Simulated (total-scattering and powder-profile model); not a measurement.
# ZnSb: G(r) from the crystal structure

ZnSb (space group Pbca, No. 61); a = 6.218 Å, b = 7.741 Å and c = 8.115 Å. Total scattering of neutrons by this structure would give the G(r) below, computed and cut at Q = 25 Å⁻¹.

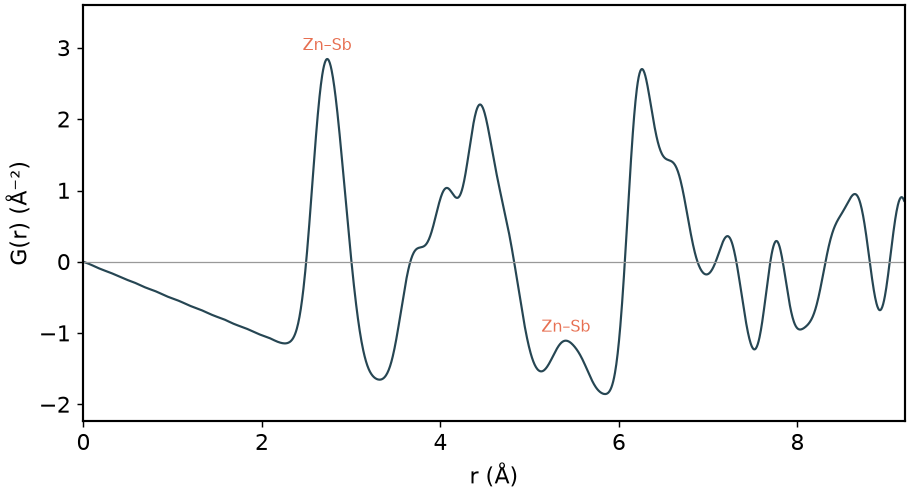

Zn–Sb pairs make the first peak, at 2.73 Å. In the structure Zn has three Sb neighbours at 2.64 to 2.76 Å. Sb–Sb pairs at 2.81 Å, Zn–Zn pairs at 2.82 Å and Zn–Sb pairs at 2.94 Å lie under the same peak or beside it. Next come Zn–Zn pairs at 3.65 Å and Zn–Sb pairs at 3.71 Å. Below the first distance there are no pairs, so G(r) falls along −4πρ₀r, here with ρ₀ = 0.041 atoms/Å³.
